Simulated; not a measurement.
# Single-point calculation, with input and output: MnRh

MnRh (Pm-3m, 4 atoms in the cell), computed with DFT LDA, scalar-relativistic, plane waves, PAW, spin-polarised.

The structure derives from an entry of the Crystallography Open Database. It belongs to a series of runs on one base structure; here: antiferromagnetic, doubled cell, propagation vector (0, 1/2, 1/2). Figures and captions count atoms from 1; the log counts them from 0 in places.

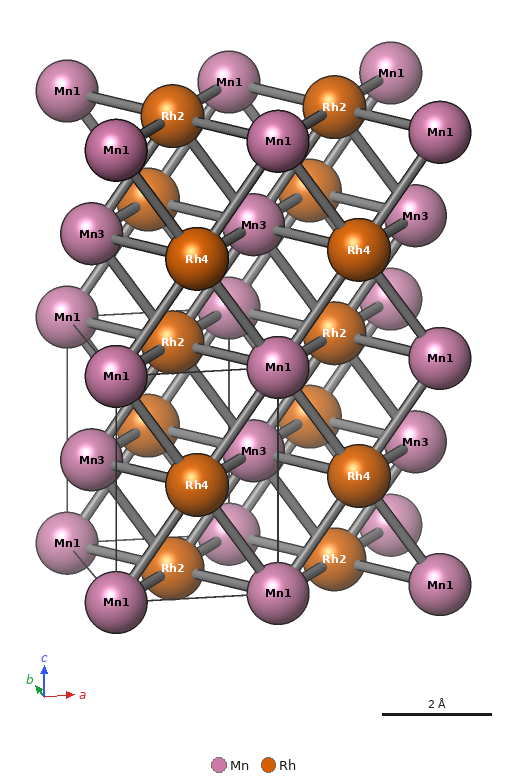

**Figure 1.** The input geometry (ball-and-stick view of the reduced cell, repeated 2 × 1 × 2, seen slightly off an axis; atoms are numbered from 1 in the order of the input). Near neighbours in the crystal (not all of them lie inside the picture): Mn has 8 Rh at 2.64 Å; Rh has 8 Mn at 2.64 Å.

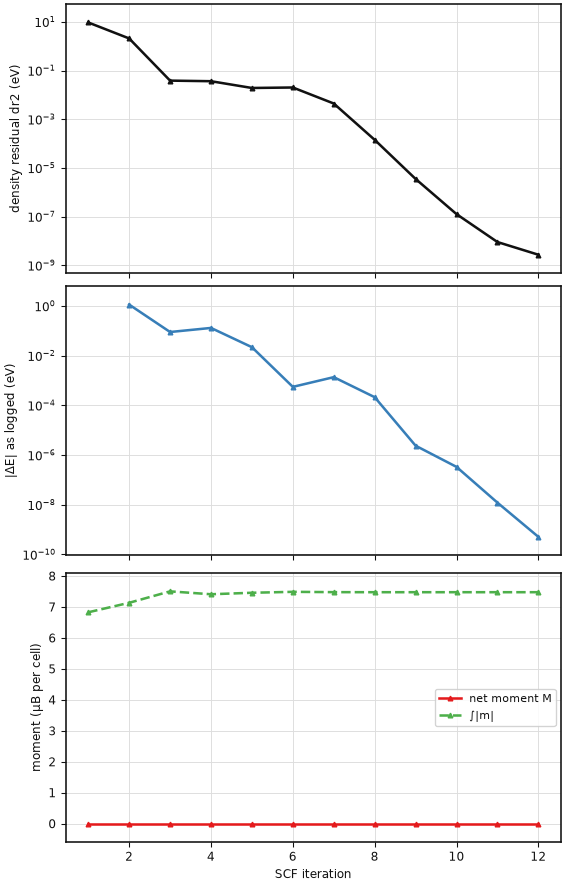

**Figure 2.** Convergence of the self-consistent field: density residual dr2, size of the energy change and magnetic moment against the SCF iteration. The residual falls almost steadily, with no more than small rises. The net moment stays at 0.0 μB per cell.

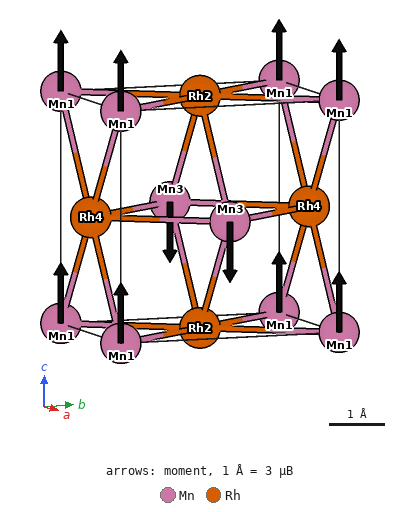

**Figure 3.** Magnetic moments of the sites as black arrows (ball-and-stick view of the reduced cell, seen slightly off an axis; atoms are numbered from 1 in the order of the input); small moments hardly show. The run is collinear, so the axis drawn is arbitrary. Site moments: Mn3 (−3.44 μB); Mn1 (3.44 μB). They are counted near the atoms and needn't add up to the moment of the cell.

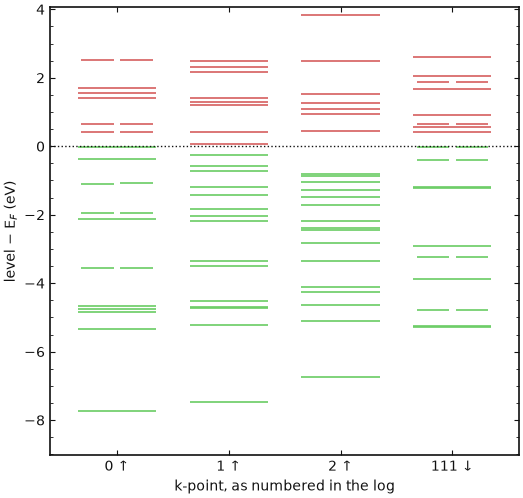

**Figure 4.** Kohn–Sham levels near the Fermi level (dotted) at the few k-points that the log prints; levels within 0.02 eV of each other stand side by side. The system is metallic on the full mesh.

The input that produced these results follows, with the program's output.

Input:
```yaml
crystal:
  lattice:
    - [3.0439996696, 0.0, 0.0]
    - [0.0, 3.0439996696, 3.0439996696]
    - [0.0, 0.0, 6.0879993392]
  atoms:
    - { symbol: Mn, position: [0.0, 0.0, 0.0], spin: 3.5 }
    - { symbol: Rh, position: [0.5, 0.5, 0.0] }
    - { symbol: Mn, position: [0.0, 0.0, 0.5], spin: -3.5 }
    - { symbol: Rh, position: [0.5, 0.5, 0.5] }
basis:
  ecutwfc: 420
  ecutrho_ratio: 4
kpoints:
  mp_grid: { grid: [12, 12, 6] }
hamiltonian:
  xc: lda
scf:
  occupations: { method: gaussian, width: 0.05 }
output:
  forces: true
  stress: true
  eigenvalues: true
  populations: true
magnetization:
  spin_polarized: true
```

Command:
```bash
dft run input.yaml --threads 4 --pin off --max-ram 9216MiB --backend cpu --events-out ev --progress --plain --runs-dir out
```

Output:
```
Engine: dft, x86_64-unknown-linux-gnu
Pseudopotentials: kind: paw
Pseudopotential: Mn, paw, valence charge 15, recommended cutoff 420 eV (normal), Mn.paw
Pseudopotential: Rh, paw, valence charge 17, recommended cutoff 420 eV (normal), Rh.paw
Functional definition: SPW92
  exchange = slater_x
  correlation = pw_c
Crystal: 4 atoms, lattice volume = 56.411 Å³
Basis set: ecut = 420 eV, 1067 PW (Γ)
Bands: 43, of which v1, the nominal top of the filled ones, is band 32 counted from 1 (31 counted from 0)
Symmetry: 16 space group operations
Space group: P4/mmm (ITA 123), of the structure as read, at distance tolerance 3.8e-5 Å
Magnetic group: BNS 123.349 (UNI 1009), of the structure as read, at distance tolerance 3.8e-5 Å
k-points: 112 of 864
Non-local potential: Mn, projectors of the file, l = 0: 3, l = 1: 2, l = 2: 3, l = 3: 1
Non-local potential: Rh, projectors of the file, l = 0: 3, l = 1: 2, l = 2: 2, l = 3: 1
PAW form: soft (Blöchl's): semilocal exchange-correlation on the pseudo side does not see the compensation charge
PAW frozen core: Mn, regenerated for the run's functional, and the local potential with it (the file was generated under x = pbe(κ = 0.804, μ = 0.2195149727645171), c = pbe(β = 0.06672455060314922))
PAW frozen core: Rh, regenerated for the run's functional, and the local potential with it (the file was generated under x = pbe(κ = 0.804, μ = 0.2195149727645171), c = pbe(β = 0.06672455060314922))
PAW one-centre angular grid: Mn, 590 points (default); XC on 64 Gauss nodes
PAW one-centre angular grid: Rh, 590 points (default); XC on 64 Gauss nodes
Initial density: superposition of atomic densities (chi_scale 0.1, normalization cell)
Starting moments: Σ|m| = 7 μB on 2 of 4 sites
Starting magnetic order: antiferromagnet; a translation exchanges its spin sublattices: spin-degenerate at every k-point
Initial wavefunctions: pseudopotential atomic-orbital guess
Functional: x = slater, c = lda
the translation (0, 0, 0.5) carries every atom to within crystal.symmetry.tolerance of an atom of its element with the starting moment reversed, but both spin channels are solved: the dense FFT box has an odd point count along it
SCF iter   1: F=—  HF=-20240.470545 eV  |F-HF|=—  |Δ(HF+E_count)|=         —  Δρ=6.18e-2 (↑6.18e-2 ↓6.18e-2)  dr2=9.48e0  dr2_m=1.15e-1  M=-0.000 μB ∫|m|=6.827 μB  β_m=0.30  ethr=3.10e-3  ⟨swp⟩=5.2  Hψ=31089  notcnv=0  defer=65
Mixer restart at iter 1: flushing history
preconditioner: auto → Kerker (q_TF=auto, 2.786 Å⁻¹)  [metal: Δε(μ)=0.004 eV  Ē_g=6.777 eV  σ=0.050 eV  W_gap=0.04  n_scr=18 (ndim 8)  ℏωp=28.0 eV  f_vac=0.000  D(μ)=4.48/eV (n_scr^D=46)]
spin=Collinear: Kerker preconditioning applied to the charge; magnetization (m = ρ↑ − ρ↓) channel mixes plain (no charge-response kernel on spin).
SCF iter   2: F=—  HF=-20239.326186 eV  |F-HF|=—  |Δ(HF+E_count)|=    1.14e0  Δρ=3.11e-2 (↑3.11e-2 ↓3.11e-2)  dr2=2.09e0  dr2_m=8.51e-2  M=-0.000 μB ∫|m|=7.134 μB  β_m=0.42  ethr=3.10e-3  ⟨swp⟩=2.0  Hψ=15228  notcnv=0  defer=792
SCF iter   3: F=—  HF=-20239.236342 eV  |F-HF|=—  |Δ(HF+E_count)|=   8.98e-2  Δρ=1.84e-2 (↑1.84e-2 ↓1.84e-2)  dr2=3.87e-2  dr2_m=1.48e-1  M=0.000 μB ∫|m|=7.503 μB  β_m=0.71  ethr=3.10e-3  ⟨swp⟩=2.0  Hψ=14388  notcnv=0  defer=792
SCF iter   4: F=—  HF=-20239.367588 eV  |F-HF|=—  |Δ(HF+E_count)|=   1.31e-1  Δρ=7.96e-3 (↑7.96e-3 ↓7.95e-3)  dr2=3.66e-2  dr2_m=2.15e-2  M=-0.000 μB ∫|m|=7.410 μB  β_m=0.60  ethr=6.04e-5  ⟨swp⟩=3.0  Hψ=20986  notcnv=0  defer=822
SCF iter   5: F=—  HF=-20239.345545 eV  |F-HF|=—  |Δ(HF+E_count)|=   2.20e-2  Δρ=2.80e-3 (↑2.80e-3 ↓2.80e-3)  dr2=1.93e-2  dr2_m=1.31e-3  M=-0.000 μB ∫|m|=7.458 μB  β_m=0.80  ethr=5.72e-5  ⟨swp⟩=2.0  Hψ=17546  notcnv=0  defer=822
SCF iter   6: F=—  HF=-20239.346102 eV  |F-HF|=—  |Δ(HF+E_count)|=   5.57e-4  Δρ=3.20e-3 (↑3.20e-3 ↓3.20e-3)  dr2=2.02e-2  dr2_m=7.91e-4  M=-0.000 μB ∫|m|=7.488 μB  β_m=0.71  ethr=3.01e-5  ⟨swp⟩=2.0  Hψ=14796  notcnv=0  defer=822
SCF iter   7: F=—  HF=-20239.344730 eV  |F-HF|=—  |Δ(HF+E_count)|=   1.37e-3  Δρ=1.45e-3 (↑1.45e-3 ↓1.45e-3)  dr2=4.44e-3  dr2_m=1.20e-4  M=-0.000 μB ∫|m|=7.478 μB  β_m=0.85  ethr=3.01e-5  ⟨swp⟩=2.0  Hψ=11111  notcnv=0  defer=822
SCF iter   8: F=—  HF=-20239.344515 eV  |F-HF|=—  |Δ(HF+E_count)|=   2.14e-4  Δρ=2.95e-4 (↑2.95e-4 ↓2.95e-4)  dr2=1.43e-4  dr2_m=1.28e-5  M=0.000 μB ∫|m|=7.476 μB  β_m=0.89  ethr=6.94e-6  ⟨swp⟩=1.2  Hψ=9690  notcnv=0  defer=822
SCF iter   9: F=—  HF=-20239.344513 eV  |F-HF|=—  |Δ(HF+E_count)|=   2.39e-6  Δρ=5.49e-5 (↑5.47e-5 ↓5.49e-5)  dr2=3.54e-6  dr2_m=7.22e-7  M=-0.000 μB ∫|m|=7.476 μB  β_m=0.94  ethr=2.23e-7  ⟨swp⟩=2.0  Hψ=10990  notcnv=0  defer=822
SCF iter  10: F=—  HF=-20239.344513 eV  |F-HF|=—  |Δ(HF+E_count)|=   3.35e-7  Δρ=9.35e-6 (↑9.35e-6 ↓8.85e-6)  dr2=1.27e-7  dr2_m=1.84e-8  M=0.000 μB ∫|m|=7.476 μB  β_m=0.97  ethr=5.54e-9  ⟨swp⟩=2.0  Hψ=11498  notcnv=0  defer=822
SCF iter  11: F=—  HF=-20239.344513 eV  |F-HF|=—  |Δ(HF+E_count)|=   1.22e-8  Δρ=2.59e-6 (↑2.59e-6 ↓2.03e-6)  dr2=9.06e-9  dr2_m=7.31e-10  M=-0.000 μB ∫|m|=7.476 μB  β_m=0.77  ethr=1.99e-10  ⟨swp⟩=1.8  Hψ=11229  notcnv=0  defer=822
SCF iter  12: F=-20239.344513 eV  HF=-20239.344513 eV  |F-HF|=2.48e-9  |Δ(HF+E_count)|=  5.13e-10  Δρ=1.02e-6 (↑1.02e-6 ↓1.01e-6)  dr2=2.73e-9  dr2_m=2.41e-11  M=0.000 μB ∫|m|=7.476 μB  ethr=1.42e-11  ⟨swp⟩=7.3  Hψ=35194  notcnv=0
SCF 1 converged in 12 iterations: F = -20239.344513 eV  dr2 = 2.73e-9
  greatest PAW one-centre occupation: 1.002 electrons in one spin orbital (limit 2), on the Mn atom at site 2 (counted from 0), in its partial waves of l = 1
WARN: an SCF from ferromagnetic starting moments (-3.50, 0.00, -3.50, 0.00 Bohr magnetons, atom by atom) was not made, by what the run has read of turns of its moments that order reads lower: the deck asks for what bars it, or types moments that do (magnetization.spin_polarized, in the input reference, names some of the keys), or the run goes by scf.lower_state_search: light, the default, which as a rule tries one only behind a close that has lost an order of both signs, or on which an open d or half-filled 4f shell of a PAW file has lost a moment that was set nearer to Hund's than to what is left; or, under a Hubbard U, one that names an f shell that the input leaves bare beside given moments, or a larger moment for a shell of low spin that is given one. standard, with a start from the atoms, tries one behind each close (in a relaxation, ahead of its steps or at their end). To set out from that order, type those moments (crystal.atoms[].spin; where shells were raised to Hund's moment, beside crystal.symmetry.detect: false) under scf.lower_state_search: light. The bands of the close that named these starting moments, or of the one ahead of a search that led to it (under cold or Methfessel-Paxton smearing those of the Gaussian ahead of it) read a cost of -65.24 meV for the turn to them, carried on from a small turn (-65.24 by the pairs of d shells alone)
SCF converged after 12 iterations
Magnetization: 0.0000 μB (32.0000 up, 32.0000 down)
Absolute magnetization: 7.4748 μB (∫|ρ↑−ρ↓|, with the PAW one-centre terms)
Spin contamination: 4.0255 ħ² per cell (⟨S²⟩ above its minimum at these occupations)
Per-site moments (μB) at R_I (Å): [(3.4375869463937176, 1.087424680231328), (2.3599171046410725e-6, 1.087424680231328), (-3.4375883009281893, 1.087424680231328), (2.359917104815548e-6, 1.087424680231328)]
Free energy (F): -20239.344513 eV
Harris-Foulkes:  -20239.344513 eV  (|F-HF|=2.48e-9)
Internal energy: -20239.337052 eV  (E = F + TS)
E sigma→0 (E₀):  -20239.340783 eV
Entropy (-TS):   -0.007461 eV (-1.865 meV/atom)
Fermi energy:    18.060460 eV
--- Per-component energies (eV) ---
  E_band       = -680.471745
  E_kinetic    = 1748.435350
  E_local      = -6937.262053  (includes V_loc(G=0)·N_el)
  E_nonlocal   = 1220.907507
  E_hartree    = 2640.136254
  E_xc         = -664.115959
  E_vxc        = -843.122315  (∫ρ·V_xc dr)
  E_paw        = -9415.911235  (= ΣΔE_a)
  E_vpaw       = -1149.704735  (= ΣTr[D̂ρ^β])
  E_aug_tail   = 0.001503  (compensation charges beyond the density's cutoff)
  E_ewald      = -8833.541290
  E_core_change = 2.012870  (= ΣΔE_core)
  E_smearing   = -0.007461  (= −TS)
  E_closure    = -0.000000  (closes the sum)
  Σ components = -20239.344513   (vs F -20239.344513, Δ=0.00e0)
--- Forces (eV/Å), atoms counted from 1 ---
  atom   1  Mn     0.00000000     0.00000000     0.00000000
  atom   2  Rh     0.00000000    -0.00000000     0.00000000
  atom   3  Mn     0.00000000     0.00000000     0.00000000
  atom   4  Rh     0.00000000    -0.00000000    -0.00000000
  max |Σ_I F_I| component: 6.00e-29 eV/Å
--- Stress (GPa, compression-positive) ---
      -13.552043      -0.000000       0.000000
       -0.000000     -18.511241      -0.000000
       -0.000000      -0.000000     -18.511241
  P = ⅓ Tr σ = -16.8582 GPa (-168.582 kbar)
--- Band table (eV; the first three rows and the last of 224) ---
  k-point 0 ↑: bands = ["-62.2024", "-60.0736", "-60.0586", "-58.5643", "-31.3212", "-31.3212", "-31.2306", "-28.1624", "-28.1624", "-28.0332", "-28.0024", "-28.0024", "-27.9758", "-27.6536", "-27.6536", "-27.6336", "10.3138", "12.7073", "13.2215", "13.3031", "13.3822", "14.5147", "14.5147", "15.9294", "16.1020", "16.1020", "16.9683", "16.9814", "17.6866", "18.0347", "18.4879", "18.4879", "18.7051", "18.7051", "19.4787", "19.6247", "19.7638", "20.5675", "20.5675", "25.6483", "26.3091", "26.7261", "26.7458"]
  k-point 1 ↑: bands = ["-62.2022", "-60.0726", "-60.0596", "-58.5645", "-31.3211", "-31.3186", "-31.2302", "-28.1572", "-28.1392", "-28.0278", "-28.0078", "-28.0058", "-27.9770", "-27.6786", "-27.6537", "-27.6387", "10.5804", "12.8392", "13.3416", "13.3687", "13.5359", "14.5708", "14.7053", "15.8802", "16.0296", "16.2402", "16.6365", "16.8843", "17.3391", "17.4830", "17.7987", "18.1158", "18.4908", "19.2563", "19.3601", "19.4781", "20.2371", "20.3732", "20.5609", "25.8364", "26.2719", "26.5822", "27.2454"]
  k-point 2 ↑: bands = ["-62.2020", "-60.0698", "-60.0622", "-58.5650", "-31.3209", "-31.3133", "-31.2293", "-28.1457", "-28.0833", "-28.0199", "-28.0159", "-28.0126", "-27.9803", "-27.7384", "-27.6537", "-27.6493", "11.3207", "12.9629", "13.4309", "13.7952", "13.9568", "14.7028", "15.2466", "15.6106", "15.6592", "15.8648", "16.3413", "16.5664", "16.7941", "17.0164", "17.1781", "17.2543", "18.4965", "19.0146", "19.1477", "19.3359", "19.5772", "20.5478", "21.8977", "25.0845", "25.7005", "26.3946", "28.8651"]
  k-point 111 ↓: bands = ["-62.1978", "-60.0586", "-60.0586", "-58.5620", "-31.3139", "-31.3139", "-31.2878", "-28.1943", "-28.1607", "-28.1607", "-28.0711", "-27.9724", "-27.9467", "-27.6973", "-27.6973", "-27.5989", "12.7779", "12.7988", "13.2695", "13.2695", "14.1951", "14.8265", "14.8265", "15.1576", "16.8425", "16.8724", "17.6569", "17.6569", "18.0250", "18.0250", "18.4884", "18.6189", "18.6963", "18.6963", "18.9816", "19.7285", "19.9321", "19.9321", "20.1239", "20.6669", "25.6640", "25.6640", "25.9908"]
--- Löwdin populations: 4 sites ---
  site symbol       q [e]    m [muB]
     0     Mn     14.4824     3.6331
     1     Rh     17.2364     0.0000
     2     Mn     14.4824    -3.6331
     3     Rh     17.2364     0.0000
  spilling = 0.008786 (of n_electrons = 64.000000)
```

File populations.tsv:
```
# site	symbol	l	j	q_up	q_dn
# orbitals = lowdin
# n_electrons = 64.000000
# spilling = 0.008786
0	Mn	0_3S	-	0.999218	0.999369
0	Mn	0_4S	-	0.449989	0.412734
0	Mn	1_3P	-	2.998688	2.998065
0	Mn	2_3D	-	4.609848	1.014505
1	Rh	0_4S	-	0.995188	0.995188
1	Rh	0_5S	-	0.434031	0.434031
1	Rh	1_4P	-	2.996649	2.996649
1	Rh	2_4D	-	4.192357	4.192354
2	Mn	0_3S	-	0.999369	0.999218
2	Mn	0_4S	-	0.412734	0.449989
2	Mn	1_3P	-	2.998065	2.998688
2	Mn	2_3D	-	1.014497	4.609843
3	Rh	0_4S	-	0.995188	0.995188
3	Rh	0_5S	-	0.434031	0.434031
3	Rh	1_4P	-	2.996649	2.996649
3	Rh	2_4D	-	4.192357	4.192354
```

Results in brief:

```tsv
quantity	value
outcome	converged
space group (tolerance 0.01 Å)	Pm-3m (221)
electrons treated	64
free energy	−20239.3445 eV
Fermi energy	18.060 eV
gap on the k-point mesh	none (metallic)
net moment of the cell	0.00 μB
integrated absolute moment	7.47 μB
pressure	−16.86 GPa
largest force (length of the vector)	under 0.001 eV/Å
hardware	4 threads of Intel Xeon (Sapphire Rapids), 32 GiB of memory available, shared host
wall time	8.5 s (CPU time 31 s)
peak memory	0.74 GiB
```

Remarks:

The electronic state found may not be the lowest one. The program warns: another magnetic order may lie lower. The cell is under a tension of 16.9 GPa at this level, so it is not at its equilibrium volume.
